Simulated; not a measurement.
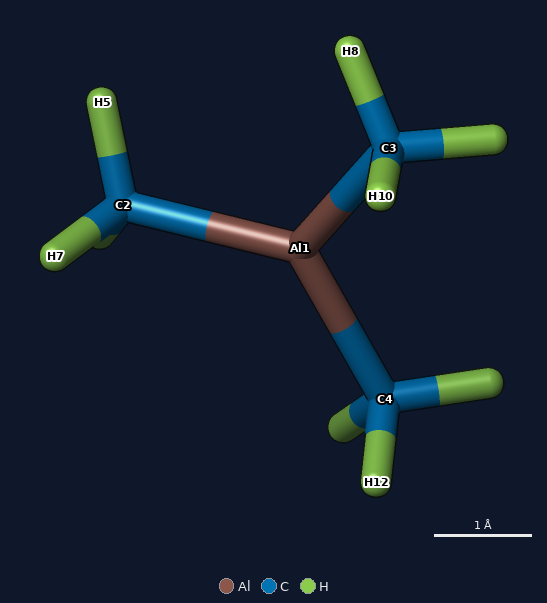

**Figure 1.** The structure (stick view, seen at a tilt; atoms are numbered from 1 in the order of the input). Sticks mark near contacts.

## Single-point calculation of C3H9Al

C3H9Al, computed with RKS PBE-QIDH (frozen core)/def2-TZVPP.

The geometry comes from this level: PBE0-D4/def2-TZVP.

### Input file
```yaml
crystal:
  periodic: [false, false, false]
  atoms:
    - {symbol: Al, position_ang: [-0.127687, -1.335745, 0.335544]}
    - {symbol: C, position_ang: [1.695067, -1.494007, 1.034405]}
    - {symbol: C, position_ang: [-0.503414, -1.745083, -1.542797]}
    - {symbol: C, position_ang: [-1.605875, -0.865390, 1.531626]}
    - {symbol: H, position_ang: [2.457200, -1.294840, 0.275688]}
    - {symbol: H, position_ang: [1.879726, -0.833331, 1.886216]}
    - {symbol: H, position_ang: [1.869529, -2.517319, 1.390222]}
    - {symbol: H, position_ang: [0.377257, -1.655439, -2.184450]}
    - {symbol: H, position_ang: [-1.292666, -1.110223, -1.956624]}
    - {symbol: H, position_ang: [-0.859510, -2.778612, -1.636871]}
    - {symbol: H, position_ang: [-2.363676, -0.252435, 1.034365]}
    - {symbol: H, position_ang: [-2.119009, -1.774817, 1.868472]}
    - {symbol: H, position_ang: [-1.277119, -0.337389, 2.430768]}
basis:
  gaussian: {orbitals: def2-TZVPP}
hamiltonian: {xc: {name: PBE-QIDH}}
```

Launch command:
```bash
dft run in.yaml --threads 4 --pin off --events-out ev --progress --plain --max-ram 63488MiB --backend cpu
```

### What the program printed
```
Functional definition: PBE-QIDH
  name "PBE-QIDH"
  cite "Brémond, Sancho-García, Pérez-Jiménez & Adamo, J. Chem. Phys. 141, 031101 (2014) doi:10.1063/1.4890314"
  cite "Perdew, Burke & Ernzerhof, Phys. Rev. Lett. 77, 3865 (1996) doi:10.1103/PhysRevLett.77.3865"
  parameter a = 3^(-1/3)
  parameter c = 1/3
  exchange = (1 - a)*pbe_x + a*exact_x
  correlation = (1 - c)*pbe_c + c*(mp2_os + mp2_ss)
1483 factors; integrals over basis functions are off by at most 1.2e-3 eV
mean field evaluation 1: about -9833.7896 eV, gradient 5.4e1 eV
mean field evaluation 2: about -9833.8550 eV, gradient 5.5e1 eV
mean field evaluation 4: about -9840.4517 eV, gradient 1.9e0 eV
mean field evaluation 8: about -9840.4727 eV, gradient 8.2e-2 eV
mean field evaluation 16: about -9840.4727 eV, gradient 5.2e-5 eV
mean field -9840.47271506 eV, -361.6307021665 hartree, gradient 5.9e-6 eV, S^2 0.000000; 0 other end points of the search recorded, 0 dependent functions left out
8 core orbitals not correlated: weight in the atoms' cores, before any rotation towards them, 1.000 or more for the frozen orbitals, at most 0.000 for the correlated occupied ones
reference -9840.47272983 eV, -361.6307027093 hartree; 12, 12 occupied and 241, 241 virtual orbitals, 1483 factors
second order -19.08142015 eV of doubles, -0.00000000 eV of singles
Total energy: -9846.83320322 eV, -361.8644457949 hartree
```

### Key numbers

| quantity | value |
| --- | --- |
| outcome | converged |
| total energy | −9846.8332 eV |
| mean-field energy | −9840.4727 eV |
| SCF solution under orbital rotations | stable |
| hardware | 4 CPU threads, shared host |
| wall time | 3.4 s (CPU time 12 s) |
| peak memory | 1.3 GiB |

Hardware: 4 threads of AMD EPYC 7R13. The machine was shared with other jobs. The program was a development build.
